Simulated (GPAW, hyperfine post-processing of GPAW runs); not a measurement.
# Reading the 133Cs spectrum of Cs2MnS2

Calculated values: DFT, revPBE+U, plane-wave PAW, GPAW setups, collinear spin, scalar-relativistic (GPAW), contact and point-dipole shifts scaled to 320 K with Θ = 0 K (a pure Curie law); spin-only moments, above the ordering temperature.

```xyz
10
Lattice="-3.7945 6.8905 3.2070 3.7945 -6.8905 3.2070 3.7945 6.8905 -3.2070" Properties=species:S:1:pos:R:3 pbc="T T T"
Cs    1.1918    8.9591    0.0000
Cs    2.6027   -2.0686    3.2070
Cs    1.1918    4.8219    3.2070
Cs    2.6027    2.0686    0.0000
Mn    0.0000    0.0000    4.8105
Mn    0.0000    0.0000    1.6035
S     2.4092    5.5418    0.0000
S     1.3853    1.3487    3.2070
S     6.2037    1.3487    0.0000
S    -2.4092    5.5418    3.2070
```

133Cs MAS at 9.4 T (52.9 MHz), 62.5 kHz, 320 K; contact and dipolar shift alone, no orbital or quadrupolar part; lines under 1.5 % of the strongest are left out. NMR lines, with heights relative to the strongest:

| position (ppm) | intensity |
| --- | --- |
| 11984.6 | 10 |
| 13167.0 | 100 |
| 14349.3 | 7.2 |
| 15531.7 | 1.9 |

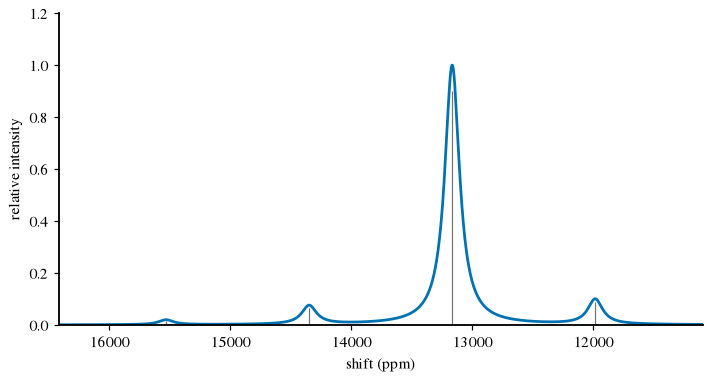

The NMR spectrum, broadened with Lorentzians of width 148 ppm; bars mark the lines.

Q: Find the isotropic shifts among the lines and assign them to the Cs sites.

Sidebands are spaced by 1182 ppm (the spinning rate over the resonance of 52.9 MHz). An isotropic line need not be the tallest: it is the area-weighted centre of its own family of sidebands, and the one that stays put when the rate is changed. Isotropic shifts: 13167 ppm for atom 1 and the 3 atoms equivalent to it (8 Mn through links of 63 to 152° (12)), reduced anisotropy 1281 ppm.

Run time: 4.7 min on 4 MPI ranks of Arm Neoverse V1, shared host (GPAW, SCF, revPBE+U, spin-polarised, Cs2MnS2, 10 atoms, k-mesh 4×4×4, cutoff 500 eV).

[Logs are printed without paths, hosts, clocks, repeated set-up lines and the standing remarks that a program may print on its own settings, such as how far it seeks lower states.]

[Hosts, paths, dates, database ids (printed as entryN), source tags and the programs' standing remarks are cut or masked in the printed files.]
